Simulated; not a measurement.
# Hf in [Xe] 4f14 5d2 6s2: an all-electron calculation

What are the levels of neutral hafnium, how large are its shells, and how does its energy divide?

The numbers are computed with a radial shooting solver on a logarithmic mesh, Libxc functionals (scalar-relativistic Kohn-Sham, MS2 meta-GGA, spin-unpolarised, spherical densities, finite nucleus), except any that are marked as measured or tabulated.

## Step 1: The atom as given

| Property | Result |
| --- | --- |
| element | hafnium (Z = 72) |
| charge | 0 |
| electrons | 72 |
| configuration | [Xe] 4f14 5d2 6s2 |
| nuclear rms radius | 5.347 fm |

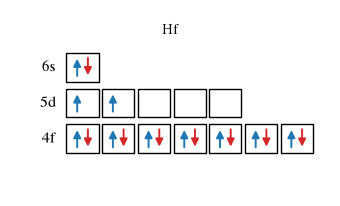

The shells outside the core, filled by Hund's rule for the drawing.

## Step 2: Self-consistent calculation

Settings of this run:

```text
Z 72
configuration [Xe] 4f14 5d2 6s2 6p0 7s0
relativity scalar-relativistic
functional ms2,regtpss
spin unpolarised
nucleus finite rms 5.347 fm
c 137.035999084
```

Started as:

```console
python run_ks.py task.json out
```

The same process makes all the runs of this session.

**Question.** What will this run give?

The runs gave:

```
                        quantity                value
                    total energy  -15075.6679 hartree
exchange-correlation share of it               2.03 %
                            −T/E               1.0954
          highest occupied level        5d, -2.683 eV
    most extended occupied level  6s, <r> = 3.44 bohr
 radius at density 0.001 e/bohr³            4.99 bohr
    maxima of the radial density                    4
         ionisation energy, NIST      6.825 (exp.) eV
```

**Reading.** The radial density shows 4 maxima for 6 occupied principal shells; where shells overlap, one shows as a shoulder or not at all. Relativity lifts −T/E to 1.095. The top level binds by 2.683 eV, 39 % of the NIST ionisation energy of 6.825 eV; the potential of a semilocal functional falls off too fast, so its top eigenvalue is too shallow. Spin polarisation and multiplet splitting are left out. Spin-orbit splitting is averaged out at the scalar-relativistic level.

**Sources of the measured values.**

NIST reports: ionisation energy of Hf 6.82507 eV.

Run time: the run behind this needed 0.21 s of wall time on one thread (processor not recorded).
